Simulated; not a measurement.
# Si2H6O3: one molecule under many settings

Aim: run Si2H6O3 under a spread of inputs, and see what each costs and gives.

The runs use an electronic-structure code, Gaussian basis; the settings change from run to run.

## 1. The geometry

The structure was relaxed beforehand with PBE0-D4 in a triple-zeta def2 set.

SMILES `O[SiH](O)O[SiH3]`, 11 atoms, charge 0, spin multiplicity 1.

Atoms are counted from 1 here; the program's logs count them from 0.

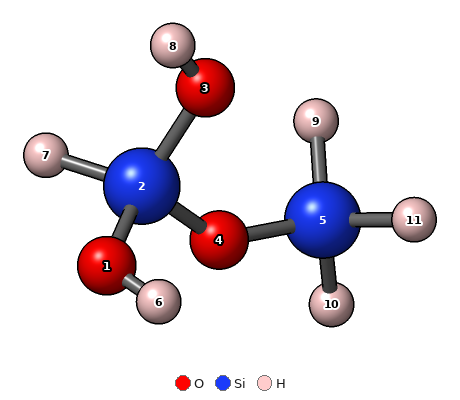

The geometry (oxygen red, silicon blue, hydrogen pink); atoms are numbered from 1 in the order of the file.

## 2. wPBEh/6-31G

Set apart from the defaults: atoms shaken by 0.08 Å.

in.yaml reads:

```yaml
crystal:
  periodic: [false, false, false]
  atoms:
    - {symbol: O, position_ang: [-2.147918, 0.683914, 1.072674]}
    - {symbol: Si, position_ang: [-0.497500, 0.487171, 0.881740]}
    - {symbol: O, position_ang: [0.233018, -0.730745, 1.615653]}
    - {symbol: O, position_ang: [-0.066319, 0.514491, -0.742130]}
    - {symbol: Si, position_ang: [0.955597, -0.324864, -1.620571]}
    - {symbol: H, position_ang: [-2.612184, -0.011698, 0.740695]}
    - {symbol: H, position_ang: [0.120684, 1.843577, 1.428911]}
    - {symbol: H, position_ang: [-0.057089, -0.806669, 2.475152]}
    - {symbol: H, position_ang: [2.388638, -0.386070, -1.159290]}
    - {symbol: H, position_ang: [0.902917, 0.309111, -2.853649]}
    - {symbol: H, position_ang: [0.476301, -1.820484, -1.882502]}
basis:
  gaussian: {orbitals: 6-31G}
hamiltonian: {xc: {name: wPBEh}}
output: {forces: true}
```

Run with:

```bash
> dft run in.yaml --threads 4 --pin off --events-out ev --progress --plain --max-ram 10444MiB
```

The program printed:

```text
Functional definition: wPBEh
  name "wPBEh"
  cite "Heyd, Scuseria & Ernzerhof, J. Chem. Phys. 118, 8207 (2003) doi:10.1063/1.1564060"
  cite "Krukau, Vydrov, Izmaylov & Scuseria, J. Chem. Phys. 125, 224106 (2006) doi:10.1063/1.2404663"
  cite "Heyd & Scuseria, J. Chem. Phys. 120, 7274 (2004) doi:10.1063/1.1668634"
  cite "Ernzerhof & Perdew, J. Chem. Phys. 109, 3313 (1998) doi:10.1063/1.476928"
  cite "Perdew, Burke & Ernzerhof, Phys. Rev. Lett. 77, 3865 (1996) doi:10.1103/PhysRevLett.77.3865"
  parent pbe
  parameter a = 0.25
  parameter omega = 0.11/bohr
  exchange = wpbe_x - a*pbe_x_sr(omega) + a*exact_x_sr(omega)
  correlation = pbe_c
697 factors; integrals over basis functions are off by at most 3.3e-4 eV
129 factors; integrals over basis functions are off by at most 4.0e-7 eV
mean field evaluation 1: about -21967.8476 eV, gradient 8.0e1 eV
mean field evaluation 2: about -21949.7827 eV, gradient 1.3e2 eV
mean field evaluation 4: about -21978.7067 eV, gradient 7.4e0 eV
mean field evaluation 8: about -21978.9942 eV, gradient 2.7e-1 eV
mean field evaluation 16: about -21978.9943 eV, gradient 5.5e-5 eV
mean field -21978.99432731 eV, -807.7131436310 hartree, gradient 5.5e-5 eV, S^2 0.000000; 0 other end points of the search recorded, 0 dependent functions left out
the calculation of the forces begins
reference -21978.99436875 eV, -807.7131451540 hartree; 29, 29 occupied and 36, 36 virtual orbitals, 697 factors
Total energy: -21978.99436875 eV, -807.7131451540 hartree
Atom 0 at    -2.147918     0.683914     1.072674 Å, force     1.781932     2.380358     1.666655 eV/Å
Atom 1 at    -0.497500     0.487171     0.881740 Å, force     0.757794     7.096611    -1.765651 eV/Å
Atom 2 at     0.233018    -0.730745     1.615653 Å, force     1.752052    -2.665145    -1.427883 eV/Å
Atom 3 at    -0.066319     0.514491    -0.742130 Å, force    -2.799909     1.247341     3.262009 eV/Å
Atom 4 at     0.955597    -0.324864    -1.620571 Å, force     2.708282    -4.426249    -2.049879 eV/Å
Atom 5 at    -2.612184    -0.011698     0.740695 Å, force    -3.446738    -3.255641    -1.666889 eV/Å
Atom 6 at     0.120684     1.843577     1.428911 Å, force    -0.754142    -1.191556    -0.264435 eV/Å
Atom 7 at    -0.057089    -0.806669     2.475152 Å, force    -0.388000    -1.304965     3.967831 eV/Å
Atom 8 at     2.388638    -0.386070    -1.159290 Å, force    -0.107445     0.056355     0.258422 eV/Å
Atom 9 at     0.902917     0.309111    -2.853649 Å, force     0.156378     1.045584    -2.375923 eV/Å
Atom 10 at     0.476301    -1.820484    -1.882502 Å, force     0.339796     1.017306     0.395742 eV/Å
Dipole moment:    -0.115110    -0.423213     0.315202 e Å
```

Wall time 1.4 s (4 threads of Arm Neoverse V2, shared host); peak memory 0.46 GiB.

Largest force 7.352 eV/Å, dipole 2.59 D.

## 3. revPBE/def2-mTZVPP

in.yaml reads:

```yaml
crystal:
  periodic: [false, false, false]
  atoms:
    - {symbol: O, position_ang: [-2.050090, 0.722466, 1.083641]}
    - {symbol: Si, position_ang: [-0.434525, 0.605765, 0.893286]}
    - {symbol: O, position_ang: [0.207122, -0.703976, 1.641543]}
    - {symbol: O, position_ang: [-0.039661, 0.422614, -0.668726]}
    - {symbol: Si, position_ang: [0.977397, -0.380036, -1.674254]}
    - {symbol: H, position_ang: [-2.605673, 0.045495, 0.693810]}
    - {symbol: H, position_ang: [0.098695, 1.867516, 1.435603]}
    - {symbol: H, position_ang: [0.074218, -0.792011, 2.586049]}
    - {symbol: H, position_ang: [2.373371, -0.310104, -1.171871]}
    - {symbol: H, position_ang: [0.897341, 0.267887, -3.006208]}
    - {symbol: H, position_ang: [0.567305, -1.802618, -1.792273]}
basis:
  gaussian: {orbitals: def2-mTZVPP}
hamiltonian: {xc: {name: revPBE}}
```

The command is unchanged.

The program printed:

```text
Functional definition: revPBE
  name "revPBE"
  cite "Zhang & Yang, Phys. Rev. Lett. 80, 890 (1998) doi:10.1103/PhysRevLett.80.890"
  cite "Perdew, Burke & Ernzerhof, Phys. Rev. Lett. 77, 3865 (1996) doi:10.1103/PhysRevLett.77.3865"
  parameter kappa = 1.245
  parameter beta = 0.06672455060314922
  exchange = pbe_x(kappa = kappa, mu = beta*pi^2/3)
  correlation = pbe_c(beta = beta)
1289 factors; their error is unknown
mean field evaluation 1: about -21980.6689 eV, gradient 1.0e2 eV
mean field evaluation 2: about -21921.4974 eV, gradient 2.0e2 eV
mean field evaluation 4: about -21995.6371 eV, gradient 1.7e1 eV
mean field evaluation 8: about -21996.1399 eV, gradient 1.2e-1 eV
mean field evaluation 16: about -21996.1210 eV, gradient 1.2e-4 eV
mean field -21996.12103969 eV, -808.3425387021 hartree, gradient 1.9e-5 eV, S^2 0.000000; 0 other end points of the search recorded, 0 dependent functions left out
reference -21996.12109432 eV, -808.3425407099 hartree; 29, 29 occupied and 127, 127 virtual orbitals, 1289 factors
Total energy: -21996.12109432 eV, -808.3425407099 hartree
```

Wall time 1.4 s (4 threads of Arm Neoverse V2, shared host); peak memory 0.46 GiB.

## 4. PBE-QIDH/def2-TZVPD

Options: atoms shaken by 0.08 Å.

in.yaml reads:

```yaml
crystal:
  periodic: [false, false, false]
  atoms:
    - {symbol: O, position_ang: [-2.054357, 0.719765, 1.095867]}
    - {symbol: Si, position_ang: [-0.473454, 0.608274, 0.920381]}
    - {symbol: O, position_ang: [0.199323, -0.617154, 1.573382]}
    - {symbol: O, position_ang: [-0.063293, 0.459000, -0.638560]}
    - {symbol: Si, position_ang: [1.113836, -0.297213, -1.632769]}
    - {symbol: H, position_ang: [-2.643508, -0.010447, 0.855013]}
    - {symbol: H, position_ang: [0.090469, 1.686316, 1.314106]}
    - {symbol: H, position_ang: [0.029260, -0.843810, 2.613789]}
    - {symbol: H, position_ang: [2.373137, -0.292545, -1.165748]}
    - {symbol: H, position_ang: [0.843141, 0.364921, -2.941673]}
    - {symbol: H, position_ang: [0.595183, -1.672371, -1.895896]}
basis:
  gaussian: {orbitals: def2-TZVPD}
hamiltonian: {xc: {name: PBE-QIDH}}
output: {forces: true}
```

The command is unchanged.

The program printed:

```text
Functional definition: PBE-QIDH
  name "PBE-QIDH"
  cite "Brémond, Sancho-García, Pérez-Jiménez & Adamo, J. Chem. Phys. 141, 031101 (2014) doi:10.1063/1.4890314"
  cite "Perdew, Burke & Ernzerhof, Phys. Rev. Lett. 77, 3865 (1996) doi:10.1103/PhysRevLett.77.3865"
  parameter a = 3^(-1/3)
  parameter c = 1/3
  exchange = (1 - a)*pbe_x + a*exact_x
  correlation = (1 - c)*pbe_c + c*(mp2_os + mp2_ss)
1717 factors; integrals over basis functions are off by at most 1.3e-3 eV
mean field evaluation 1: about -21965.5446 eV, gradient 6.6e1 eV
mean field evaluation 2: about -21965.8614 eV, gradient 6.6e1 eV
mean field evaluation 4: about -21972.9299 eV, gradient 3.9e0 eV
mean field evaluation 8: about -21972.9842 eV, gradient 5.0e-1 eV
mean field evaluation 16: about -21972.9846 eV, gradient 1.6e-4 eV
mean field -21972.98463470 eV, -807.4922915013 hartree, gradient 3.1e-6 eV, S^2 0.000000; 0 other end points of the search recorded, 0 dependent functions left out
13 core orbitals not correlated: weight in the atoms' cores, before any rotation towards them, 1.000 or more for the frozen orbitals, at most 0.000 for the correlated occupied ones
reference -21972.98465368 eV, -807.4922921990 hartree; 16, 16 occupied and 231, 231 virtual orbitals, 1717 factors
second order -28.95534776 eV of doubles, -0.00000000 eV of singles
the calculation of the forces begins
Total energy: -21982.63643627 eV, -807.8469886668 hartree
Atom 0 at    -2.054357     0.719765     1.095867 Å, force    -1.643953    -0.465968     0.179350 eV/Å
Atom 1 at    -0.473454     0.608274     0.920381 Å, force    -2.189535    -1.645170    -3.983886 eV/Å
Atom 2 at     0.199323    -0.617154     1.573382 Å, force     0.784264    -4.439199     6.491548 eV/Å
Atom 3 at    -0.063293     0.459000    -0.638560 Å, force     1.586701    -0.875575    -1.354353 eV/Å
Atom 4 at     1.113836    -0.297213    -1.632769 Å, force    -5.969599     0.506341    -0.798724 eV/Å
Atom 5 at    -2.643508    -0.010447     0.855013 Å, force     0.532301     0.612925     0.139225 eV/Å
Atom 6 at     0.090469     1.686316     1.314106 Å, force     2.016071     4.997663     2.089897 eV/Å
Atom 7 at     0.029260    -0.843810     2.613789 Å, force     0.732598     0.990549    -4.445889 eV/Å
Atom 8 at     2.373137    -0.292545    -1.165748 Å, force     3.070427     0.200341     1.185324 eV/Å
Atom 9 at     0.843141     0.364921    -2.941673 Å, force     0.651999     0.100095     0.211431 eV/Å
Atom 10 at     0.595183    -1.672371    -1.895896 Å, force     0.428726     0.017998     0.286078 eV/Å
Dipole moment:     0.029129    -0.311087     0.357676 e Å
```

Wall time 22 s (4 threads of Arm Neoverse V2, shared host); peak memory 0.94 GiB.

Largest force 7.903 eV/Å, dipole 2.28 D.

## 5. PBE-QIDH/aug-cc-pVDZ

Options: charge +1, multiplicity 2, the search for lower states set to light.

in.yaml reads:

```yaml
crystal:
  periodic: [false, false, false]
  atoms:
    - {symbol: O, position_ang: [-2.050090, 0.722466, 1.083641]}
    - {symbol: Si, position_ang: [-0.434525, 0.605765, 0.893286]}
    - {symbol: O, position_ang: [0.207122, -0.703976, 1.641543]}
    - {symbol: O, position_ang: [-0.039661, 0.422614, -0.668726]}
    - {symbol: Si, position_ang: [0.977397, -0.380036, -1.674254]}
    - {symbol: H, position_ang: [-2.605673, 0.045495, 0.693810]}
    - {symbol: H, position_ang: [0.098695, 1.867516, 1.435603]}
    - {symbol: H, position_ang: [0.074218, -0.792011, 2.586049]}
    - {symbol: H, position_ang: [2.373371, -0.310104, -1.171871]}
    - {symbol: H, position_ang: [0.897341, 0.267887, -3.006208]}
    - {symbol: H, position_ang: [0.567305, -1.802618, -1.792273]}
basis:
  gaussian: {orbitals: aug-cc-pVDZ}
total_charge: 1
magnetization: {spin_polarized: true, initial_magnetization: 1}
hamiltonian: {xc: {name: PBE-QIDH}}
scf: {lower_state_search: light}
output: {forces: true}
```

The command is unchanged.

The program printed:

```text
Functional definition: PBE-QIDH
  name "PBE-QIDH"
  cite "Brémond, Sancho-García, Pérez-Jiménez & Adamo, J. Chem. Phys. 141, 031101 (2014) doi:10.1063/1.4890314"
  cite "Perdew, Burke & Ernzerhof, Phys. Rev. Lett. 77, 3865 (1996) doi:10.1103/PhysRevLett.77.3865"
  parameter a = 3^(-1/3)
  parameter c = 1/3
  exchange = (1 - a)*pbe_x + a*exact_x
  correlation = (1 - c)*pbe_c + c*(mp2_os + mp2_ss)
1715 factors; integrals over basis functions are off by at most 7.8e-4 eV
mean field evaluation 1: about -21944.3805 eV, gradient 6.4e1 eV
mean field evaluation 2: about -21944.3796 eV, gradient 6.4e1 eV
mean field evaluation 4: about -21958.2546 eV, gradient 1.3e1 eV
mean field evaluation 8: about -21959.3386 eV, gradient 1.0e0 eV
mean field evaluation 16: about -21959.7891 eV, gradient 4.0e-1 eV
mean field evaluation 32: about -21959.4381 eV, gradient 4.6e0 eV
mean field evaluation 64: about -21959.2519 eV, gradient 5.1e-4 eV
mean field -21959.79562795 eV, -807.0076044429 hartree, gradient 2.6e-6 eV, S^2 0.775278; 6 other end points of the search recorded, 0 dependent functions left out
13 core orbitals not correlated: weight in the atoms' cores, before any rotation towards them, 1.000 or more for the frozen orbitals, at most 0.000 for the correlated occupied ones
reference -21959.79564946 eV, -807.0076052337 hartree; 16, 15 occupied and 148, 149 virtual orbitals, 1715 factors
second order -24.01431758 eV of doubles, -0.00000000 eV of singles
the calculation of the forces begins
Total energy: -21967.80042199 eV, -807.3017751982 hartree
Atom 0 at    -2.050090     0.722466     1.083641 Å, force    -0.489941     0.098436    -0.342847 eV/Å
Atom 1 at    -0.434525     0.605765     0.893286 Å, force    -1.012765     0.091959     3.352996 eV/Å
Atom 2 at     0.207122    -0.703976     1.641543 Å, force     0.445114    -0.396526    -0.201916 eV/Å
Atom 3 at    -0.039661     0.422614    -0.668726 Å, force     0.431565    -0.141203    -1.933554 eV/Å
Atom 4 at     0.977397    -0.380036    -1.674254 Å, force     0.356874     1.724954    -1.890619 eV/Å
Atom 5 at    -2.605673     0.045495     0.693810 Å, force    -0.187591    -0.027230     0.046214 eV/Å
Atom 6 at     0.098695     1.867516     1.435603 Å, force     0.382337     0.421463    -0.366846 eV/Å
Atom 7 at     0.074218    -0.792011     2.586049 Å, force     0.027643    -0.083918     0.084088 eV/Å
Atom 8 at     2.373371    -0.310104    -1.171871 Å, force     0.468638    -0.395090     0.698515 eV/Å
Atom 9 at     0.897341     0.267887    -3.006208 Å, force    -0.153443    -0.169305     0.114454 eV/Å
Atom 10 at     0.567305    -1.802618    -1.792273 Å, force    -0.268429    -1.123540     0.439516 eV/Å
Dipole moment:     0.509921    -0.452689    -0.612521 e Å
```

It took 53 s on 4 threads of Arm Neoverse V2, shared host; peak memory 1 GiB.

Largest force 3.504 eV/Å, ⟨S²⟩ 0.775.

## 6. CCSD(T)/def2-SVP

Set apart from the defaults: charge -1, multiplicity 2, coordinates scaled by 1.12, correlated electrons set to all.

in.yaml reads:

```yaml
crystal:
  periodic: [false, false, false]
  atoms:
    - {symbol: O, position_ang: [-2.296101, 0.809162, 1.213678]}
    - {symbol: Si, position_ang: [-0.486668, 0.678457, 1.000480]}
    - {symbol: O, position_ang: [0.231977, -0.788453, 1.838528]}
    - {symbol: O, position_ang: [-0.044420, 0.473328, -0.748974]}
    - {symbol: Si, position_ang: [1.094685, -0.425640, -1.875165]}
    - {symbol: H, position_ang: [-2.918354, 0.050955, 0.777067]}
    - {symbol: H, position_ang: [0.110538, 2.091618, 1.607876]}
    - {symbol: H, position_ang: [0.083124, -0.887052, 2.896375]}
    - {symbol: H, position_ang: [2.658175, -0.347317, -1.312496]}
    - {symbol: H, position_ang: [1.005022, 0.300033, -3.366953]}
    - {symbol: H, position_ang: [0.635382, -2.018932, -2.007346]}
basis:
  gaussian: {orbitals: def2-SVP}
total_charge: -1
magnetization: {spin_polarized: true, initial_magnetization: 1}
hamiltonian: {xc: {name: HF}}
correlation: {method: ccsd_t, electrons: all}
```

Launched as before.

The program printed:

```text
Functional definition: HF
  name "HF"
  cite "Fock, Z. Phys. 61, 126 (1930) doi:10.1007/BF01340294"
  parent pbe
  exchange = exact_x
  correlation = 0
1028 factors; integrals over basis functions are off by at most 1.7e-3 eV
mean field evaluation 1: about -21916.5345 eV, gradient 2.5e1 eV
mean field evaluation 2: about -21916.5368 eV, gradient 2.5e1 eV
mean field evaluation 4: about -21919.5010 eV, gradient 2.7e0 eV
mean field evaluation 8: about -21919.6190 eV, gradient 3.4e-1 eV
mean field evaluation 16: about -21919.6421 eV, gradient 1.9e-5 eV
mean field evaluation 32: about -21919.6420 eV, gradient 3.1e-2 eV
mean field evaluation 64: about -21918.8571 eV, gradient 4.5e0 eV
mean field evaluation 96: about -21919.6185 eV, gradient 9.5e-1 eV
mean field evaluation 128: about -21918.2470 eV, gradient 4.4e-1 eV
mean field evaluation 160: about -21918.2325 eV, gradient 2.9e-1 eV
mean field -21919.64205922 eV, -805.5319880092 hartree, gradient 1.8e-6 eV, S^2 0.766596; 9 other end points of the search recorded, 0 dependent functions left out
determinant -21919.64205922 eV, -805.5319880092 hartree, with singles and doubles -21943.22128914 eV, -806.3985087263 hartree
determinant -21918.73650180 eV, -805.4987093878 hartree, with singles and doubles -21942.08784055 eV, -806.3568552588 hartree
reference -21919.64205922 eV, -805.5319880092 hartree; 30, 29 occupied and 78, 79 virtual orbitals, 1028 factors
second order -22.56315605 eV of doubles, -0.00000000 eV of singles
cycle   1  -23.58070935 eV  change   -1.5e-3 eV  update   7.5e-3
cycle   2  -23.58263992 eV  change   -1.9e-3 eV  update   6.2e-3
cycle   3  -23.57926112 eV  change    3.4e-3 eV  update   4.8e-3
cycle   4  -23.58541373 eV  change   -6.2e-3 eV  update   1.0e-3
cycle   5  -23.58681617 eV  change   -1.4e-3 eV  update   5.5e-4
cycle   6  -23.58683628 eV  change   -2.0e-5 eV  update   2.7e-4
cycle   7  -23.58692162 eV  change   -8.5e-5 eV  update   1.7e-4
cycle   8  -23.58662887 eV  change    2.9e-4 eV  update   7.7e-5
cycle   9  -23.58653952 eV  change    8.9e-5 eV  update   4.7e-5
cycle  10  -23.58661855 eV  change   -7.9e-5 eV  update   3.1e-5
cycle  11  -23.58664560 eV  change   -2.7e-5 eV  update   1.8e-5
perturbative correction -0.68349234 eV, -0.0251178803 hartree
Total energy: -21943.91219716 eV, -806.4238991277 hartree
```

Run time: 3.2 min. Hardware: 4 threads of Arm Neoverse V2, shared host; peak memory 2.3 GiB.

⟨S²⟩ 0.767, T1 0.018.

## 7. r2SCANh/cc-pVDZ

Set apart from the defaults: high accuracy.

in.yaml reads:

```yaml
crystal:
  periodic: [false, false, false]
  atoms:
    - {symbol: O, position_ang: [-2.050090, 0.722466, 1.083641]}
    - {symbol: Si, position_ang: [-0.434525, 0.605765, 0.893286]}
    - {symbol: O, position_ang: [0.207122, -0.703976, 1.641543]}
    - {symbol: O, position_ang: [-0.039661, 0.422614, -0.668726]}
    - {symbol: Si, position_ang: [0.977397, -0.380036, -1.674254]}
    - {symbol: H, position_ang: [-2.605673, 0.045495, 0.693810]}
    - {symbol: H, position_ang: [0.098695, 1.867516, 1.435603]}
    - {symbol: H, position_ang: [0.074218, -0.792011, 2.586049]}
    - {symbol: H, position_ang: [2.373371, -0.310104, -1.171871]}
    - {symbol: H, position_ang: [0.897341, 0.267887, -3.006208]}
    - {symbol: H, position_ang: [0.567305, -1.802618, -1.792273]}
basis:
  gaussian: {orbitals: cc-pVDZ}
hamiltonian: {xc: {name: r2SCANh}}
accuracy: high
output: {forces: true}
```

Launched as before.

The program printed:

```text
Functional definition: r2SCANh
  name "r2SCANh"
  cite "Bursch, Neugebauer, Ehlert & Grimme, J. Chem. Phys. 156, 134105 (2022) doi:10.1063/5.0086040"
  cite "Furness, Kaplan, Ning, Perdew & Sun, J. Phys. Chem. Lett. 11, 8208 (2020) doi:10.1021/acs.jpclett.0c02405"
  cite "Furness, Kaplan, Ning, Perdew & Sun, J. Phys. Chem. Lett. 11, 9248 (2020) doi:10.1021/acs.jpclett.0c03077"
  parent r2scan
  parameter a = 0.1
  parameter k0 = 0.174
  parameter k1 = 0.065
  parameter a1 = 4.9479
  exchange = (1 - a)*r2scan_x(k0 = k0, k1 = k1, a1 = a1) + a*exact_x
  correlation = r2scan_c
2508 factors; integrals over basis functions are off by at most 3.8e-9 eV
mean field evaluation 1: about -21983.6562 eV, gradient 7.7e1 eV
mean field evaluation 2: about -21969.3543 eV, gradient 1.2e2 eV
mean field evaluation 4: about -21993.2914 eV, gradient 5.9e0 eV
mean field evaluation 8: about -21993.4403 eV, gradient 1.1e-1 eV
mean field evaluation 16: about -21993.4404 eV, gradient 1.9e-5 eV
mean field -21993.44036494 eV, -808.2440257222 hartree, gradient 8.9e-9 eV, S^2 0.000000; 0 other end points of the search recorded, 0 dependent functions left out
the calculation of the forces begins
reference -21993.44036580 eV, -808.2440257540 hartree; 29, 29 occupied and 79, 79 virtual orbitals, 2508 factors
Total energy: -21993.44036580 eV, -808.2440257540 hartree
Atom 0 at    -2.050090     0.722466     1.083641 Å, force    -1.043764     0.322613     0.267475 eV/Å
Atom 1 at    -0.434525     0.605765     0.893286 Å, force     0.299591     0.799326     0.637897 eV/Å
Atom 2 at     0.207122    -0.703976     1.641543 Å, force     0.515117    -0.950768     0.219591 eV/Å
Atom 3 at    -0.039661     0.422614    -0.668726 Å, force    -0.481540     0.483332    -0.513635 eV/Å
Atom 4 at     0.977397    -0.380036    -1.674254 Å, force     0.688605    -0.544635    -0.637578 eV/Å
Atom 5 at    -2.605673     0.045495     0.693810 Å, force    -0.091167    -0.180593    -0.120432 eV/Å
Atom 6 at     0.098695     1.867516     1.435603 Å, force     0.025914     0.167232     0.048241 eV/Å
Atom 7 at     0.074218    -0.792011     2.586049 Å, force    -0.038354     0.010432     0.227973 eV/Å
Atom 8 at     2.373371    -0.310104    -1.171871 Å, force     0.170473    -0.001383     0.047159 eV/Å
Atom 9 at     0.897341     0.267887    -3.006208 Å, force    -0.006274     0.065701    -0.151603 eV/Å
Atom 10 at     0.567305    -1.802618    -1.792273 Å, force    -0.038601    -0.171257    -0.025088 eV/Å
Dipole moment:    -0.110969    -0.242588     0.185973 e Å
```

Wall time 9.5 s (4 threads of Arm Neoverse V2, shared host); peak memory 0.56 GiB.

Largest force 1.125 eV/Å, dipole 1.56 D.

(Continued in part 2 of 2.)
